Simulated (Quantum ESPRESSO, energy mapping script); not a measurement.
**CrPdO2: energy mapping under PBE+U (3.5 eV), QE, GBRV**

Wanted: the magnetic order of CrPdO2, its couplings and an estimate of its ordering temperature, by PBE+U (3.5 eV), QE, GBRV.

Calculated with Quantum ESPRESSO 7.5; PBE with U = 3.5 eV on Cr d, ortho-atomic projectors; plane waves, U on orthogonalised atomic orbitals unless named otherwise, collinear spin, no spin–orbit coupling.

## 1. Starting point

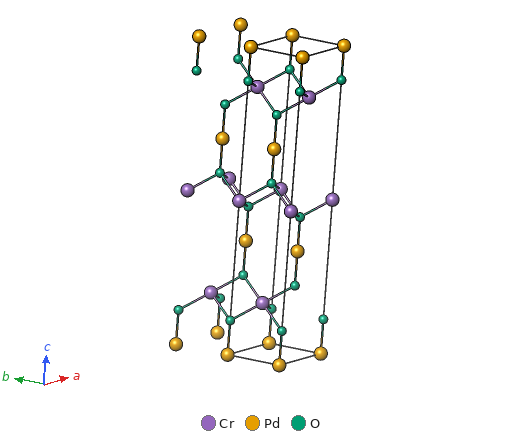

The starting structure, seen from a free direction (chromium purple, palladium orange, oxygen teal). 1×2×1 cells are drawn. This picture shows the conventional cell, with its axes. Some periodic images of atoms are drawn too.

The cell comes from a database of computed structures, and need not be the one that the compound takes in experiment.

The U corrects the self-interaction that lets semilocal functionals spread d and f electrons too far. Its value here is typed, not computed. These runs use Quantum ESPRESSO.

## 2. A first run with parallel moments

One run in the crystal's own cell, under PBE with U = 2.8 eV on Cr d, ortho-atomic projectors, Quantum ESPRESSO with GBRV potentials, shows which elements keep a moment. Transition or f elements with 0.3 μB or more enter the spin model; moments induced on other atoms do not.

pw.in

```
&control
  calculation = 'scf'
  prefix = 'pw'
  outdir = './tmp/'
  pseudo_dir = './pseudo/'
  verbosity = 'low'
/
&system
  ibrav = 0
  nat = 4
  ntyp = 3
  ecutwfc = 45
  ecutrho = 360
  nbnd = 34
  occupations = 'smearing'
  smearing = 'fd'
  degauss = 0.00367493
  nspin = 2
  starting_magnetization(1) = 0.2143
/
&electrons
  conv_thr = 1.0e-08
  electron_maxstep = 120
  mixing_beta = 0.3
  mixing_mode = 'plain'
/
ATOMIC_SPECIES
  Cr 51.9961 Cr.upf
  Pd 106.4200 Pd.upf
  O 15.9990 O.upf
CELL_PARAMETERS angstrom
  1.47205629 0.84989209 6.01939764
  -1.47205629 0.84989209 6.01939764
  0.00000000 -1.69978419 6.01939764
ATOMIC_POSITIONS crystal
  Cr 0.50000000 0.50000000 0.50000000
  Pd 0.00000000 0.00000000 0.00000000
  O 0.88867409 0.88867409 0.88867409
  O 0.11132591 0.11132591 0.11132591
K_POINTS automatic
  8 8 8 0 0 0
HUBBARD {ortho-atomic}
U Cr-3d 2.8
```

Started as:

```sh
$ OMP_NUM_THREADS=1 mpirun -n 4 pw.x -nk 4 -in pw.in > pw.out
```

The program printed:

```text
Program PWSCF v.7.5 starts
[...]
unit-cell volume          =     304.9222 (a.u.)^3
     number of atoms/cell      =            4
[...]
number of electrons       =        42.00
     number of Kohn-Sham states=           34
     kinetic-energy cutoff     =      45.0000  Ry
     charge density cutoff     =     360.0000  Ry
     scf convergence threshold =      1.0E-08
[...]
Exchange-correlation= SLA  PW   PBE  PBE
[...]
Hubbard projectors: ortho-atomic
     Hubbard parameters of DFT+U (Dudarev formulation) in eV:
[...]
atomic species   magnetization
[...]
12 Sym. Ops., with inversion, found
[...]
number of k points=    65  Fermi-Dirac smearing, width (Ry)=  0.0037
[...]
Number of occupied Hubbard levels =    3.4000
     Atomic wfc used for Hubbard projectors are orthogonalized
[...]
iteration #  1     ecut=    45.00 Ry     beta= 0.30
[...]
Number of occupied Hubbard levels =    7.7741
[...]
total energy              =    -424.29667037 Ry
     estimated scf accuracy    <      33.80536057 Ry
     total magnetization       =     2.23 Bohr mag/cell
     absolute magnetization    =     2.36 Bohr mag/cell
     iteration #  2     ecut=    45.00 Ry     beta= 0.30
[...]
total energy              =    -436.19253162 Ry
     estimated scf accuracy    <      67.58015897 Ry
     total magnetization       =     0.34 Bohr mag/cell
     absolute magnetization    =     0.38 Bohr mag/cell
     iteration #  3     ecut=    45.00 Ry     beta= 0.30
[...]
total energy              =    -439.37021422 Ry
     estimated scf accuracy    <      15.15085097 Ry
     total magnetization       =     0.00 Bohr mag/cell
     absolute magnetization    =     0.34 Bohr mag/cell
[...]
total energy              =    -438.79052476 Ry
[...]
iteration # 23     ecut=    45.00 Ry     beta= 0.30
[...]
total energy              =    -438.79052480 Ry
     estimated scf accuracy    <       0.00000002 Ry
     total magnetization       =     2.90 Bohr mag/cell
     absolute magnetization    =     3.15 Bohr mag/cell
     iteration # 24     ecut=    45.00 Ry     beta= 0.30
[...]
Magnetic moment per site  (integrated on atomic sphere of radius R)
     atom   1 (R=0.130)  charge= 10.8917  magn=  2.4525
     atom   2 (R=0.133)  charge= 11.9998  magn= -0.0306
     atom   3 (R=0.130)  charge=  5.4973  magn= -0.0248
     atom   4 (R=0.130)  charge=  5.4973  magn= -0.0248
     End of self-consistent calculation
     =================== HUBBARD OCCUPATIONS ===================
     ------------------------ ATOM    1 ------------------------
     Tr[ns(  1)] (up, down, total) =   3.58401  0.59193  4.17594
     Atomic magnetic moment for atom   1 =   2.99208
     SPIN  1
     eigenvalues:
       0.319  0.319  0.982  0.982  0.983
     eigenvectors (columns):
       0.000 -0.000  0.000 -0.000  1.000
      -0.645 -0.475  0.006 -0.599 -0.000
[...]
occupation matrix ns (before diag.):
[...]
SPIN  2
     eigenvalues:
[...]
eigenvectors (columns):
[...]
occupation matrix ns (before diag.):
[...]
0.000 -0.000  0.071  0.120 -0.000
       0.000  0.071 -0.000 -0.000  0.120
     Number of occupied Hubbard levels =    4.1759
     Number of k-points >= 100: set verbosity='high' to print the bands.
     the Fermi energy is    13.0663 ev
!    total energy              =    -438.79052480 Ry
     estimated scf accuracy    <          3.2E-09 Ry
     smearing contrib. (-TS)   =      -0.00082521 Ry
     internal energy E=F+TS    =    -438.78969959 Ry
     The total energy is F=E-TS. E is the sum of the following terms:
     one-electron contribution =    -159.59698153 Ry
     hartree contribution      =     106.10196714 Ry
     xc contribution           =     -68.58383630 Ry
     ewald contribution        =    -316.81187686 Ry
     Hubbard energy            =       0.10102796 Ry
     total magnetization       =     2.90 Bohr mag/cell
     absolute magnetization    =     3.15 Bohr mag/cell
     convergence has been achieved in  24 iterations
=------------------------------------------------------------------------------=
   JOB DONE.
=------------------------------------------------------------------------------=
```

The job ended after 5 min (4 MPI ranks of Arm Neoverse V1, shared host; peak memory 0.74 GiB; 20 min of CPU time).

Spin moment in the sphere by atom:

```csv
atom,spin moment in the sphere (μB)
Cr1,2.45
Pd2,-0.03
O3,-0.02
O4,-0.02
```

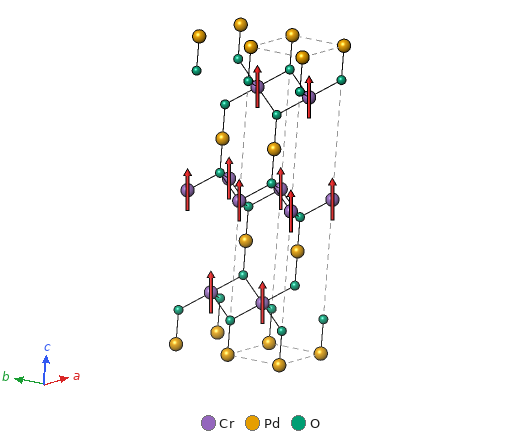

Spin moment in the sphere as arrows, the longest 2.45 μB. Up and down stand for the sign. Arrows give size and sign along the axis of quantisation, drawn up and down the page. 1×2×1 conventional cells are drawn. Some periodic images of atoms are drawn too.

The run ends ferromagnetic; Cr carries the moments.

## 3. Parallel start in cell A (8 atoms)

The parallel order is the zero of energy for this cell and mesh.

The potential files are GBRV's for PBE; pw.x takes the functional from them.

pw.in

```
&control
  calculation = 'scf'
  prefix = 'pw'
  outdir = './tmp/'
  pseudo_dir = './pseudo/'
  verbosity = 'low'
/
&system
  ibrav = 0
  nat = 8
  ntyp = 3
  ecutwfc = 45
  ecutrho = 360
  nbnd = 64
  occupations = 'smearing'
  smearing = 'fd'
  degauss = 0.00367493
  nspin = 2
  starting_magnetization(1) = 0.2143
/
&electrons
  conv_thr = 2.0e-08
  electron_maxstep = 120
  mixing_beta = 0.3
  mixing_mode = 'plain'
/
ATOMIC_SPECIES
  Cr 51.9961 Cr.upf
  Pd 106.4200 Pd.upf
  O 15.9990 O.upf
CELL_PARAMETERS angstrom
  -1.47205629 2.54967629 0.00000000
  -4.41616887 -2.54967629 0.00000000
  1.47205629 0.84989209 6.01939764
ATOMIC_POSITIONS crystal
  Cr 0.50000000 0.00000000 0.50000000
  Cr 0.00000000 0.50000000 0.50000000
  Pd 0.50000000 0.50000000 0.00000000
  Pd 0.00000000 0.00000000 0.00000000
  O 0.50000000 0.38867409 0.66602227
  O 0.00000000 0.88867409 0.66602227
  O 0.50000000 0.61132591 0.33397773
  O 0.00000000 0.11132591 0.33397773
K_POINTS automatic
  10 6 5 0 0 0
HUBBARD {ortho-atomic}
U Cr-3d 3.5
```

The program printed:

```text
[banner, memory and clock lines left out]
Program PWSCF v.7.5 starts
[...]
unit-cell volume          =     609.8445 (a.u.)^3
     number of atoms/cell      =            8
[...]
number of electrons       =        84.00
     number of Kohn-Sham states=           64
     kinetic-energy cutoff     =      45.0000  Ry
     charge density cutoff     =     360.0000  Ry
     scf convergence threshold =      2.0E-08
[...]
Exchange-correlation= SLA  PW   PBE  PBE
[...]
Hubbard projectors: ortho-atomic
     Hubbard parameters of DFT+U (Dudarev formulation) in eV:
[...]
atomic species   magnetization
[...]
4 Sym. Ops., with inversion, found
[...]
number of k points=    96  Fermi-Dirac smearing, width (Ry)=  0.0037
[...]
Number of occupied Hubbard levels =    6.8000
     Atomic wfc used for Hubbard projectors are orthogonalized
[...]
iteration #  1     ecut=    45.00 Ry     beta= 0.30
[...]
Number of occupied Hubbard levels =   14.9668
[...]
total energy              =    -851.26984579 Ry
     estimated scf accuracy    <      61.90792242 Ry
     total magnetization       =     5.00 Bohr mag/cell
     absolute magnetization    =     5.26 Bohr mag/cell
     iteration #  2     ecut=    45.00 Ry     beta= 0.30
[...]
total energy              =    -872.69692922 Ry
     estimated scf accuracy    <     121.23935813 Ry
     total magnetization       =     0.48 Bohr mag/cell
     absolute magnetization    =     0.58 Bohr mag/cell
     iteration #  3     ecut=    45.00 Ry     beta= 0.30
[...]
total energy              =    -878.05771299 Ry
     estimated scf accuracy    <      27.84252119 Ry
     total magnetization       =     0.07 Bohr mag/cell
     absolute magnetization    =     1.03 Bohr mag/cell
     iteration #  4     ecut=    45.00 Ry     beta= 0.30
[...]
total energy              =    -876.61308119 Ry
     estimated scf accuracy    <      12.29291226 Ry
     total magnetization       =     2.02 Bohr mag/cell
     absolute magnetization    =     2.95 Bohr mag/cell
     iteration #  5     ecut=    45.00 Ry     beta= 0.30
[...]
total energy              =    -877.26220669 Ry
     estimated scf accuracy    <       0.83579504 Ry
     total magnetization       =     4.78 Bohr mag/cell
     absolute magnetization    =     5.80 Bohr mag/cell
     iteration #  6     ecut=    45.00 Ry     beta= 0.30
[...]
total energy              =    -877.44524363 Ry
     estimated scf accuracy    <       0.21731855 Ry
     total magnetization       =     5.84 Bohr mag/cell
     absolute magnetization    =     6.44 Bohr mag/cell
     iteration #  7     ecut=    45.00 Ry     beta= 0.30
[...]
total energy              =    -877.56106970 Ry
     estimated scf accuracy    <       0.21376808 Ry
     total magnetization       =     5.72 Bohr mag/cell
     absolute magnetization    =     6.31 Bohr mag/cell
     iteration #  8     ecut=    45.00 Ry     beta= 0.30
[...]
total energy              =    -877.54858502 Ry
     estimated scf accuracy    <       0.58530132 Ry
     total magnetization       =     5.51 Bohr mag/cell
     absolute magnetization    =     6.06 Bohr mag/cell
     iteration #  9     ecut=    45.00 Ry     beta= 0.30
[...]
total energy              =    -877.53155895 Ry
     estimated scf accuracy    <       0.19443075 Ry
     total magnetization       =     5.82 Bohr mag/cell
     absolute magnetization    =     6.27 Bohr mag/cell
     iteration # 10     ecut=    45.00 Ry     beta= 0.30
[...]
total energy              =    -877.52841659 Ry
     estimated scf accuracy    <       0.04778528 Ry
     total magnetization       =     5.91 Bohr mag/cell
     absolute magnetization    =     6.35 Bohr mag/cell
[...]
total energy              =    -877.53370521 Ry
[...]
iteration # 16     ecut=    45.00 Ry     beta= 0.30
[...]
total energy              =    -877.53373342 Ry
     estimated scf accuracy    <       0.00000516 Ry
     total magnetization       =     5.89 Bohr mag/cell
     absolute magnetization    =     6.33 Bohr mag/cell
     iteration # 17     ecut=    45.00 Ry     beta= 0.30
[...]
total energy              =    -877.53373665 Ry
     estimated scf accuracy    <       0.00000171 Ry
     total magnetization       =     5.89 Bohr mag/cell
     absolute magnetization    =     6.33 Bohr mag/cell
     iteration # 18     ecut=    45.00 Ry     beta= 0.30
[...]
total energy              =    -877.53373732 Ry
     estimated scf accuracy    <       0.00000159 Ry
     total magnetization       =     5.89 Bohr mag/cell
     absolute magnetization    =     6.33 Bohr mag/cell
     iteration # 19     ecut=    45.00 Ry     beta= 0.30
[...]
total energy              =    -877.53373763 Ry
     estimated scf accuracy    <       0.00000005 Ry
     total magnetization       =     5.89 Bohr mag/cell
     absolute magnetization    =     6.32 Bohr mag/cell
     iteration # 20     ecut=    45.00 Ry     beta= 0.30
[...]
Magnetic moment per site  (integrated on atomic sphere of radius R)
     atom   1 (R=0.276)  charge= 10.8858  magn=  2.4723
     atom   2 (R=0.276)  charge= 10.8858  magn=  2.4723
     atom   3 (R=0.282)  charge= 11.9978  magn= -0.0154
     atom   4 (R=0.282)  charge= 11.9978  magn= -0.0154
     atom   5 (R=0.276)  charge=  5.5014  magn= -0.0286
     atom   6 (R=0.276)  charge=  5.5014  magn= -0.0286
     atom   7 (R=0.276)  charge=  5.5014  magn= -0.0286
     atom   8 (R=0.276)  charge=  5.5014  magn= -0.0286
     End of self-consistent calculation
     =================== HUBBARD OCCUPATIONS ===================
     ------------------------ ATOM    1 ------------------------
     Tr[ns(  1)] (up, down, total) =   3.58600  0.57158  4.15758
     Atomic magnetic moment for atom   1 =   3.01441
     SPIN  1
     eigenvalues:
       0.315  0.315  0.985  0.985  0.986
     eigenvectors (columns):
       0.000 -0.000 -0.000 -0.008  1.000
      -0.693 -0.400 -0.300 -0.520 -0.004
      -0.400  0.693  0.520 -0.300 -0.002
      -0.300  0.520 -0.693  0.400  0.003
      -0.520 -0.300  0.400  0.693  0.006
     occupation matrix ns (before diag.):
       0.986  0.000  0.000  0.000  0.000
       0.000  0.556 -0.000 -0.000 -0.322
       0.000 -0.000  0.556 -0.322 -0.000
       0.000 -0.000 -0.322  0.744  0.000
[...]
SPIN  2
     eigenvalues:
[...]
eigenvectors (columns):
[...]
occupation matrix ns (before diag.):
[...]
------------------------ ATOM    2 ------------------------
     Tr[ns(  2)] (up, down, total) =   3.58600  0.57159  4.15759
     Atomic magnetic moment for atom   2 =   3.01441
     SPIN  1
     eigenvalues:
[...]
eigenvectors (columns):
[...]
occupation matrix ns (before diag.):
[...]
SPIN  2
     eigenvalues:
[...]
eigenvectors (columns):
[...]
occupation matrix ns (before diag.):
       0.045  0.000  0.000 -0.000 -0.000
       0.000  0.147 -0.000 -0.000  0.070
       0.000 -0.000  0.147  0.070 -0.000
      -0.000 -0.000  0.070  0.116 -0.000
      -0.000  0.070 -0.000 -0.000  0.116
     Number of occupied Hubbard levels =    8.3152
     Number of k-points >= 100: set verbosity='high' to print the bands.
     the Fermi energy is    13.2297 ev
!    total energy              =    -877.53373768 Ry
     estimated scf accuracy    <       0.00000001 Ry
     smearing contrib. (-TS)   =      -0.00096417 Ry
     internal energy E=F+TS    =    -877.53277351 Ry
     The total energy is F=E-TS. E is the sum of the following terms:
     one-electron contribution =    -319.10926632 Ry
     hartree contribution      =     212.12893898 Ry
     xc contribution           =    -137.17422876 Ry
     ewald contribution        =    -633.62375290 Ry
     Hubbard energy            =       0.24553549 Ry
     total magnetization       =     5.89 Bohr mag/cell
     absolute magnetization    =     6.32 Bohr mag/cell
     convergence has been achieved in  20 iterations
```

The job ended after 6.9 min (4 MPI ranks; peak memory 1.4 GiB; 27 min of CPU time).

Spin moment in the sphere by atom:

```csv
atom,spin moment in the sphere (μB)
Cr1,2.47
Cr2,2.47
Pd3,-0.02
Pd4,-0.02
O5,-0.03
O6,-0.03
O7,-0.03
O8,-0.03
```

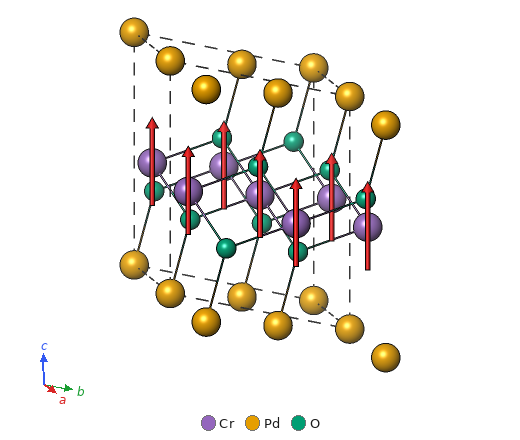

Spin moment in the sphere as arrows, the longest 2.47 μB. Up and down stand for the sign. Arrows give size and sign along the axis of quantisation, drawn up and down the page. Bonds to atoms that aren't drawn are left out. 2×1×1 cells are drawn. Some periodic images of atoms are drawn too.

The run ends ferromagnetic.

[end of part 1 of 2]

[Logs and program files are shortened in this print: banners, set-up blocks, solver, clock and traceback lines can be left out without a mark of their own.]

[Logs are printed without paths, hosts, clocks, repeated set-up lines and the standing remarks that a program may print on its own settings, such as how far it seeks lower states.]

[Hosts, paths, dates, database ids (printed as entryN), source tags and the programs' standing remarks are cut or masked in the printed files.]

[Where a cell is said to come from a database of computed structures, the database is the Materials Project.]
